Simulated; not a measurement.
# V_K in KF (Fm-3m), charge −1

How does the lattice of KF (Fm-3m) respond to V_K at charge −1, and which states lie at the filling edge? The model is a cell of 54 host atoms with 1 K taken out.

Calculated with an electronic-structure code; plane-wave PAW DFT, PBEsol; relaxation and single points of a defect supercell at fixed charge in a uniform background.

## Step 1: The starting structure

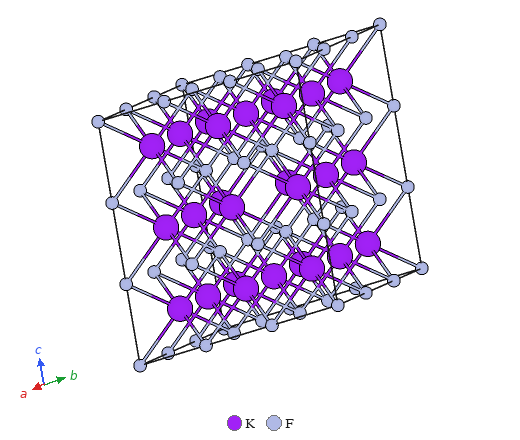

The cell as given, slightly off an axis (potassium purple, fluorine light blue). Bonds to atoms that aren't drawn are left out. Some periodic images of atoms are drawn too.

The cell holds 53 atoms: 26 K and 27 F. Cell: a = 11.262 Å, b = 11.262 Å, c = 11.262 Å, α = 60.0°, β = 60.0°, γ = 60.0°. It derives from KF (space group Fm-3m). Nearest the centre at fractional (0.667, 0.667, 0.333): F28 at 2.65 Å, F32 at 2.65 Å, F44 at 2.65 Å, F34 at 2.65 Å, F46 at 2.65 Å, F50 at 2.65 Å, K13 at 3.75 Å, K9 at 3.75 Å. The cell carries charge −1.

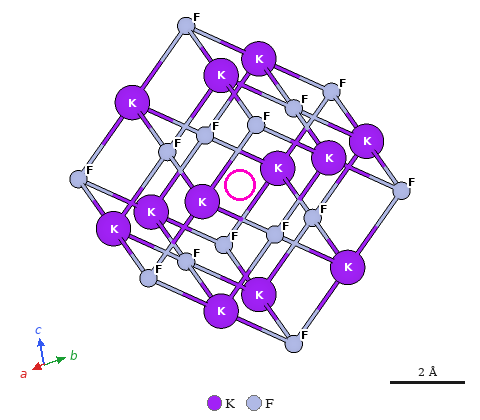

The atoms within 5 Å of the centre. A ring marks the centre wherever it is empty.

The host's dielectric constants go in as inputs: 2.02 for the electrons alone, 6.21 with the ions, from a response run on this crystal (DFPT, PBEsol) at that run's own cell.

The cell's shortest repeat is 11.3 Å.

## Step 2: Relaxation, PBEsol

Random displacements of about 0.05 Å break the site symmetry at the start, so that the relaxation can reach a distorted minimum if there is one. Forces are taken at one point at (¼, ¼, ¼). The cell holds 1 electron more than the neutral one, with a uniform background that keeps it neutral on the whole.

The input, qm1.relax/input.yaml:

```yaml
crystal:
  lattice:
    - [0.0, 7.9632402, 7.9632402]
    - [7.9632402, 0.0, 7.9632402]
    - [7.9632402, 7.9632402, 0.0]
  atoms:
    - { symbol: K, position: [0.0, 0.0, 0.0] }
    - { symbol: F, position: [0.16666667, 0.16666667, 0.16666667] }
    - { symbol: K, position: [0.0, 0.0, 0.33333333] }
    - { symbol: F, position: [0.16666667, 0.16666667, 0.5] }
    - { symbol: K, position: [0.0, 0.0, 0.66666667] }
    - { symbol: F, position: [0.16666667, 0.16666667, 0.83333333] }
    - { symbol: K, position: [0.0, 0.33333333, 0.0] }
    - { symbol: F, position: [0.16666667, 0.5, 0.16666667] }
    - { symbol: K, position: [0.0, 0.33333333, 0.33333333] }
    - { symbol: F, position: [0.16666667, 0.5, 0.5] }
    - { symbol: K, position: [0.0, 0.33333333, 0.66666667] }
    - { symbol: F, position: [0.16666667, 0.5, 0.83333333] }
    - { symbol: K, position: [0.0, 0.66666667, 0.0] }
    - { symbol: F, position: [0.16666667, 0.83333333, 0.16666667] }
    - { symbol: K, position: [0.0, 0.66666667, 0.33333333] }
    - { symbol: F, position: [0.16666667, 0.83333333, 0.5] }
    - { symbol: K, position: [0.0, 0.66666667, 0.66666667] }
    - { symbol: F, position: [0.16666667, 0.83333333, 0.83333333] }
    - { symbol: K, position: [0.33333333, 0.0, 0.0] }
    - { symbol: F, position: [0.5, 0.16666667, 0.16666667] }
    - { symbol: K, position: [0.33333333, 0.0, 0.33333333] }
    - { symbol: F, position: [0.5, 0.16666667, 0.5] }
    - { symbol: K, position: [0.33333333, 0.0, 0.66666667] }
    - { symbol: F, position: [0.5, 0.16666667, 0.83333333] }
    - { symbol: K, position: [0.33333333, 0.33333333, 0.0] }
    - { symbol: F, position: [0.5, 0.5, 0.16666667] }
    - { symbol: K, position: [0.33333333, 0.33333333, 0.33333333] }
    - { symbol: F, position: [0.5, 0.5, 0.5] }
    - { symbol: K, position: [0.33333333, 0.33333333, 0.66666667] }
    - { symbol: F, position: [0.5, 0.5, 0.83333333] }
    - { symbol: K, position: [0.33333333, 0.66666667, 0.0] }
    - { symbol: F, position: [0.5, 0.83333333, 0.16666667] }
    - { symbol: K, position: [0.33333333, 0.66666667, 0.33333333] }
    - { symbol: F, position: [0.5, 0.83333333, 0.5] }
    - { symbol: K, position: [0.33333333, 0.66666667, 0.66666667] }
    - { symbol: F, position: [0.5, 0.83333333, 0.83333333] }
    - { symbol: K, position: [0.66666667, 0.0, 0.0] }
    - { symbol: F, position: [0.83333333, 0.16666667, 0.16666667] }
    - { symbol: K, position: [0.66666667, 0.0, 0.33333333] }
    - { symbol: F, position: [0.83333333, 0.16666667, 0.5] }
    - { symbol: K, position: [0.66666667, 0.0, 0.66666667] }
    - { symbol: F, position: [0.83333333, 0.16666667, 0.83333333] }
    - { symbol: K, position: [0.66666667, 0.33333333, 0.0] }
    - { symbol: F, position: [0.83333333, 0.5, 0.16666667] }
    - { symbol: K, position: [0.66666667, 0.33333333, 0.33333333] }
    - { symbol: F, position: [0.83333333, 0.5, 0.5] }
    - { symbol: K, position: [0.66666667, 0.33333333, 0.66666667] }
    - { symbol: F, position: [0.83333333, 0.5, 0.83333333] }
    - { symbol: K, position: [0.66666667, 0.66666667, 0.0] }
    - { symbol: F, position: [0.83333333, 0.83333333, 0.16666667] }
    - { symbol: F, position: [0.83333333, 0.83333333, 0.5] }
    - { symbol: K, position: [0.66666667, 0.66666667, 0.66666667] }
    - { symbol: F, position: [0.83333333, 0.83333333, 0.83333333] }
  host:
    repeats: [3, 3, 3]
    atoms:
      - { symbol: K, position: [0.0, 0.0, 0.0] }
      - { symbol: F, position: [0.5, 0.5, 0.5] }
total_charge: -1
basis:
  ecutwfc: 420
  xc_grid: 2
hamiltonian:
  xc: pbesol
  pseudopotentials: { kind: paw, paw: { folder: soft_1 }, xc_functional: pbe }
kpoints:
  mp_grid: { grid: [1, 1, 1], shift: [0.25, 0.25, 0.25] }
scf:
  occupations: { method: fixed }
  max_iter: 100
output:
  forces: true
  charged_corrections:
    epsilon: 2.02
    static_epsilon: 6.21
    defect_position: [0.666667, 0.666667, 0.333333]
relax:
  f_tol: 0.02
  max_steps: 80
  random_displacement: { amplitude: 0.05, seed: 2463 }
checkpoint:
  write: "../qm1.relax.run"
  compress: false
  write_wavefunctions: true
  write_every: 100000
```

Command:

```sh
dft run input.yaml --threads 4 --pin off --max-ram 7536MiB --backend cpu --events-out ev --progress --plain --runs-dir out
```

Numbers of over 12 decimals in the logs are rounded to 6 here.

The log of the run:

```text
[... repeated set-up lines and file paths are left out, and long positions are rounded to six places ...]
Engine: dft, aarch64-unknown-linux-gnu
Pseudopotentials: kind: paw
Pseudopotential: K, paw, valence charge 9, recommended cutoff 420 eV (normal), soft_1/K.paw
Pseudopotential: F, paw, valence charge 7, recommended cutoff 420 eV (normal), soft_1/F.paw
Functional definition: PBEsol
  exchange = pbesol_x
  correlation = pbesol_c
Crystal: 53 atoms, lattice volume = 1009.949 Å³
Basis set: ecut = 420 eV, 19795 PW (Γ), exchange–correlation on 160×160×160 points (8 copies of the dense FFT grid, shifted against one another)
Bands: 265, of which v1, the nominal top of the filled ones, is band 212 counted from 1 (211 counted from 0)
Symmetry: 1 space group operations
k-points: 1
Non-local potential: K, projectors of the file, l = 0: 3, l = 1: 2, l = 2: 2
Non-local potential: F, projectors of the file, l = 0: 2, l = 1: 2, l = 2: 1
PAW form: soft (Blöchl's): semilocal exchange-correlation on the pseudo side does not see the compensation charge
PAW frozen core: K, regenerated for the run's functional, and the local potential with it (the file was generated under x = pbe(κ = 0.804, μ = 0.219515), c = pbe(β = 0.066725))
PAW frozen core: F, regenerated for the run's functional, and the local potential with it (the file was generated under x = pbe(κ = 0.804, μ = 0.219515), c = pbe(β = 0.066725))
PAW one-centre angular grid: K, 110 points (default); XC on 64 Gauss nodes
PAW one-centre angular grid: F, 110 points (default); XC on 64 Gauss nodes
Initial density: superposition of atomic densities (chi_scale 0.1, normalization cell, long waves kept (reshape's long-wave potential 0.35 eV rms))
Initial wavefunctions: pseudopotential atomic-orbital guess
Functional: x = pbesol(κ = 0.804, μ = 0.123457), c = pbesol(β = 0.046)
SCF iter   1: F=—  HF=-61183.407680 eV  |F-HF|=—  |Δ(HF+E_count)|=         —  Δρ=2.15e-1  dr2=4.07e2  ethr=3.10e-3  ⟨swp⟩=16.0  Hψ=1667  notcnv=0  defer=50
preconditioner: auto → Resta (q_TF=auto, 2.361 Å⁻¹)  ε∞=3.2  [insulator: Δε(μ)=1.291 eV  Ē_g=15.062 eV  n_scr=228 (ndim 8)  ℏωp=22.5 eV  f_vac=0.013  ε∞_Penn≈3.2]
SCF iter   2: F=—  HF=-61108.136960 eV  |F-HF|=—  |Δ(HF+E_count)|=    7.53e1  Δρ=1.09e-1  dr2=6.47e1  ethr=3.10e-3  ⟨swp⟩=7.0  Hψ=879  notcnv=0  defer=50
SCF iter   3: F=—  HF=-61092.355724 eV  |F-HF|=—  |Δ(HF+E_count)|=    1.58e1  Δρ=2.51e-2  dr2=5.62e0  ethr=3.10e-3  ⟨swp⟩=2.0  Hψ=474  notcnv=0  defer=48
SCF iter   4: F=—  HF=-61091.924032 eV  |F-HF|=—  |Δ(HF+E_count)|=   4.32e-1  Δρ=8.72e-3  dr2=7.65e-1  ethr=1.32e-3  ⟨swp⟩=2.0  Hψ=431  notcnv=0  defer=51
SCF iter   5: F=—  HF=-61091.949058 eV  |F-HF|=—  |Δ(HF+E_count)|=   2.50e-2  Δρ=2.43e-3  dr2=4.39e-2  ethr=1.80e-4  ⟨swp⟩=2.0  Hψ=450  notcnv=0  defer=51
SCF iter   6: F=—  HF=-61091.966557 eV  |F-HF|=—  |Δ(HF+E_count)|=   1.75e-2  Δρ=1.93e-3  dr2=2.43e-2  ethr=1.03e-5  ⟨swp⟩=4.0  Hψ=403  notcnv=0  defer=51
SCF iter   7: F=—  HF=-61091.964257 eV  |F-HF|=—  |Δ(HF+E_count)|=   2.30e-3  Δρ=3.51e-4  dr2=1.79e-3  ethr=5.73e-6  ⟨swp⟩=2.0  Hψ=465  notcnv=0  defer=51
SCF iter   8: F=—  HF=-61091.967710 eV  |F-HF|=—  |Δ(HF+E_count)|=   3.45e-3  Δρ=7.15e-5  dr2=9.87e-5  ethr=4.21e-7  ⟨swp⟩=2.0  Hψ=384  notcnv=0  defer=51
SCF iter   9: F=—  HF=-61091.967877 eV  |F-HF|=—  |Δ(HF+E_count)|=   1.67e-4  Δρ=4.25e-5  dr2=1.51e-5  ethr=2.33e-8  ⟨swp⟩=3.0  Hψ=386  notcnv=0  defer=51
SCF iter  10: F=-61091.967891 eV  HF=-61091.967894 eV  |F-HF|=2.59e-6  |Δ(HF+E_count)|=   1.68e-5  Δρ=3.26e-5  dr2=7.00e-6  ethr=2.36e-9  ⟨swp⟩=4.0  Hψ=747  notcnv=0
SCF 1 converged in 10 iterations: F = -61091.967891 eV  dr2 = 7.00e-6
  greatest PAW one-centre occupation: 0.987 electrons in one spin orbital (limit 2), on the K atom at site 28 (counted from 0), in its partial waves of l = 0
relax step   1: F+E_penalty+E_count = -61091.96789128 eV  Δ(F+E_penalty+E_count) = +0.000e0 eV  max|allowed force component| = 7.271e-1 eV/Å  Δτ_max = 0.0000 Å  (10 SCF iters, dr2 threshold 1.00e-5 eV, accepted)
[... the SCF cycles and remarks between the steps are left out from here to the last step ...]
relax step   2: F+E_penalty+E_count = -61092.68447870 eV  Δ(F+E_penalty+E_count) = -7.166e-1 eV  max|allowed force component| = 2.008e-1 eV/Å  Δτ_max = 0.1949 Å  (7 SCF iters, dr2 threshold 3.30e-5 eV, accepted)
relax step   3: F+E_penalty+E_count = -61092.74820429 eV  Δ(F+E_penalty+E_count) = -6.373e-2 eV  max|allowed force component| = 6.067e-3 eV/Å  Δτ_max = 0.0461 Å  (6 SCF iters, dr2 threshold 2.52e-6 eV, accepted)
iter 1 solved again at ethr=5.09e-10 eV; its pass at ethr=3.10e-3 eV (dr2=2.16e-6 eV) is discarded
SCF iter   1: F=—  HF=-61092.748228 eV  |F-HF|=—  |Δ(HF+E_count)|=         —  Δρ=1.28e-5  dr2=2.16e-6  ethr=5.09e-10  ⟨swp⟩=1.0  Hψ=645  notcnv=0  defer=50
SCF iter   2: F=—  HF=-61092.748204 eV  |F-HF|=—  |Δ(HF+E_count)|=   2.40e-5  Δρ=7.36e-6  dr2=9.24e-7  ethr=5.09e-10  ⟨swp⟩=3.0  Hψ=379  notcnv=0  defer=50
SCF iter   3: F=—  HF=-61092.748205 eV  |F-HF|=—  |Δ(HF+E_count)|=   1.02e-6  Δρ=7.19e-6  dr2=3.54e-7  ethr=2.18e-10  ⟨swp⟩=2.0  Hψ=403  notcnv=0  defer=50
SCF iter   4: F=-61092.748205 eV  HF=-61092.748205 eV  |F-HF|=8.05e-9  |Δ(HF+E_count)|=   2.38e-8  Δρ=9.47e-7  dr2=4.17e-9  ethr=2.36e-11  ⟨swp⟩=2.0  Hψ=863  notcnv=0
SCF 4 converged in 4 iterations: F = -61092.748205 eV  dr2 = 4.17e-9
relax step   4: F+E_penalty+E_count = -61092.74820485 eV  Δ(F+E_penalty+E_count) = -5.639e-7 eV  max|allowed force component| = 6.032e-3 eV/Å  Δτ_max = 0.0000 Å  (4 SCF iters, accepted)
NSCF: frozen V_eff on 1 k-points
the band table was solved once a step of the walk had ended and its energy, with any forces and stress, was formed, with the checks that follow a solve (1145 applications of the Hamiltonian). They found nothing against the state; [...]
SCF converged after 4 iterations
Free energy (F): -61092.748205 eV
Harris-Foulkes:  -61092.748205 eV  (|F-HF|=8.05e-9)
Internal energy: -61092.748205 eV  (E = F + TS)
E sigma→0 (E₀):  -61092.748205 eV
Fermi energy:    1.386227 eV
--- Per-component energies (eV) ---
  E_band       = -3349.589202
  E_kinetic    = 11989.523460
  E_local      = -30331.931278  (includes V_loc(G=0)·N_el)
  E_nonlocal   = 2711.842380
  E_hartree    = 10985.701708
  E_xc         = -5563.402494
  E_vxc        = -6961.212054  (∫ρ·V_xc dr)
  E_paw        = -25155.141748  (= ΣΔE_a)
  E_vpaw       = -2729.234921  (= ΣTr[D̂ρ^β])
  E_aug_tail   = 0.018709  (compensation charges beyond the density's cutoff)
  E_ewald      = -25733.309910
  E_core_change = 3.950969  (= ΣΔE_core)
  E_smearing   = -0.000000  (= −TS)
  E_closure    = 0.000000  (closes the sum)
  E_deformation_potential = -12.660385  (in the stress; not in F)
  Σ components = -61092.748205   (vs F -61092.748205, Δ=0.00e0)
--- Forces (eV/Å), atoms counted from 1 ---
  atom   1  K     -0.00009830     0.00250817     0.00090654
  atom   2  F      0.00260963     0.00000108    -0.00105230
  [... 25 atoms left out ...]
  atom  28  F      0.00087959    -0.00033126    -0.00603211
  [... 3 atoms left out ...]
  atom  32  F     -0.00084420    -0.00408738    -0.00154857
  atom  33  K      0.00136579    -0.00113430    -0.00001137
  atom  34  F      0.00363187    -0.00128119    -0.00095220
  atom  35  K      0.00208429    -0.00059083    -0.00350930
  [... 8 atoms left out ...]
  atom  44  F     -0.00325957    -0.00177816     0.00021571
  atom  45  K     -0.00085802     0.00094018     0.00068981
  atom  46  F     -0.00174536     0.00187843     0.00176272
  atom  47  K     -0.00164313     0.00110662     0.00040064
  [... 2 atoms left out ...]
  atom  50  F     -0.00010869    -0.00307096     0.00540018
  [... 3 atoms left out ...]
  max |Σ_I F_I| component: 2.14e-5 eV/Å
--- Charged-cell corrections in eV (Makov–Payne, q = -1.000 e, ε = 6.210) ---
  F (periodic)     = -61092.748205  (uncorrected; the corrections below are reported, never added to it)
  E_corr1          = +0.333762  (monopole, q²α_M/2εL)
  F Makov-Payne    = -61092.414443  (F + E_corr1; no measured alignment; for a localised charge, not one spread in a band: unchecked)
  no potential alignment in this run, which stands beside a crystal: run the host's input off dft write-host-input, and read the two finished runs by dft place-levels (neither reads a slab, a wire or a sheet, whose cell leaves a vacuum)
--- Band table (eV) ---
  k-point 0: bands = ["-24.7330", "-24.7102", "-24.6837", "-24.6825", [... 257 left out ...] "11.5695", "11.7917", "11.7962", "11.7966"]
--- Relaxed structure (4 steps of the walk, 4 accepted, 0 SCFs on fresh bases) ---
  F+E_penalty+E_count = -61092.74820485 eV   max|allowed force component| = 6.032e-3 eV/Å
  atoms:
    - { symbol: K, position: [0.002522, 0.002182, -0.001845] }
    - { symbol: F, position: [0.167274, 0.166477, 0.167651] }
    [... 25 atoms left out ...]
    - { symbol: F, position: [0.488178, 0.487678, 0.512640] }
    [... 3 atoms left out ...]
    - { symbol: F, position: [0.488109, 0.845573, 0.154765] }
    - { symbol: K, position: [0.340738, 0.666583, 0.333791] }
    - { symbol: F, position: [0.488307, 0.845644, 0.512672] }
    - { symbol: K, position: [0.341095, 0.666688, 0.659743] }
    [... 8 atoms left out ...]
    - { symbol: F, position: [0.846246, 0.487357, 0.154744] }
    - { symbol: K, position: [0.666922, 0.340443, 0.333782] }
    - { symbol: F, position: [0.845975, 0.487458, 0.513121] }
    - { symbol: K, position: [0.666890, 0.340437, 0.660183] }
    [... 2 atoms left out ...]
    - { symbol: F, position: [0.846071, 0.845538, 0.154805] }
    [... 3 atoms left out ...]
```

Elapsed: 40 s, on 4 threads of Arm Neoverse V2, shared host; peak memory 1.7 GiB; 2.5 min of CPU time.

The steps of the relaxation:

```
step  energy less that of the first step (eV)  largest force component (eV/Å)
   1                                   0.0000                          0.7271
   2                                  -0.7166                          0.2008
   3                                  -0.7803                          0.0061
   4                                  -0.7803                          0.0060
```

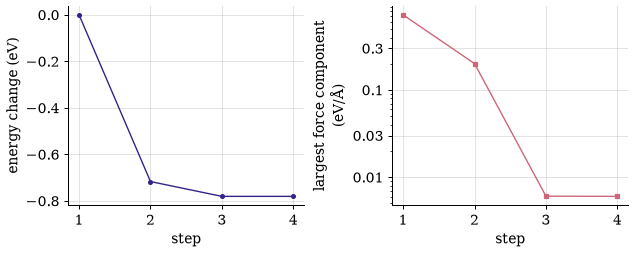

Energy and largest force along the relaxation.

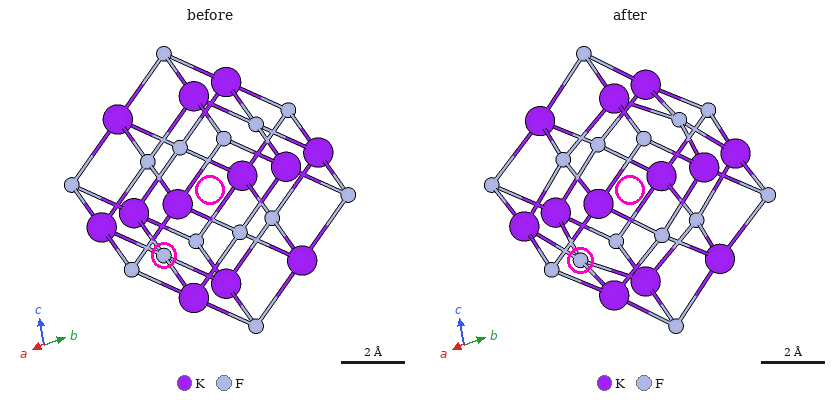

Before and after: the atoms that start within 5 Å of the centre. F44, which moves most, is ringed if it is among them. A ring with no atom in it marks the empty centre.

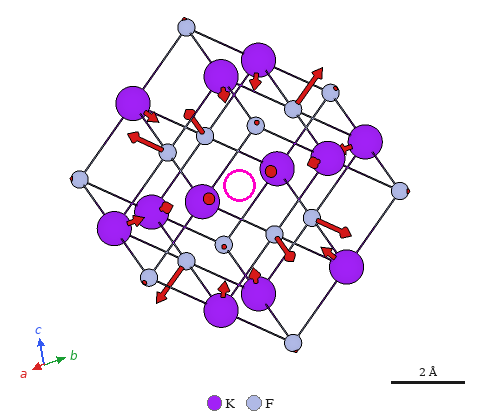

Displacements in the relaxation from the typed sites near the centre, exaggerated, the mean shift taken out; the longest in the cell stands for 0.20 Å. A ring marks the centre wherever it is empty.

The atoms that moved most (Å, from the sites as typed, ahead of the random displacement, the mean shift of all atoms taken out):

```
atom      dx      dy      dz  length
 F44  -0.199   0.001   0.000   0.199
 F46   0.001   0.199  -0.002   0.199
 F50   0.000   0.000   0.196   0.196
 F32  -0.001  -0.196   0.000   0.196
 F34   0.196   0.001   0.002   0.196
 F28  -0.001   0.000  -0.195   0.195
 K15   0.001  -0.060  -0.059   0.083
 K35  -0.058   0.000   0.059   0.083
```

The largest force component ends at 0.0060 eV/Å, within the tolerance of 0.02 eV/Å. The energy fell by 0.78 eV, counted from the randomly displaced start.

The atoms nearest to the centre after the run:

```
atom  distance (Å)
 F32         2.844
 F28         2.847
 F44         2.850
 F50         2.853
 F34         2.853
 F46         2.860
 K49         3.666
 K33         3.668
 K21         3.670
 K45         3.670
 K37         3.670
 K35         3.671
 K13         3.674
  K9         3.675
 K15         3.677
 K47         3.677
```

(Part 1 of 2 ends here.)

[Logs are printed without paths, hosts, clocks, repeated set-up lines and the standing remarks that a program may print on its own settings, such as how far it seeks lower states.]

[Hosts, paths, dates, database ids (printed as entryN), source tags and the programs' standing remarks are cut or masked in the printed files.]

[A defect's name tells the site on which it was built; relaxed atoms can leave that site.]

[For some hosts the program warned that the k-mesh of the response run may be too coarse for force constants and the static dielectric constant; such warnings are not shown here.]
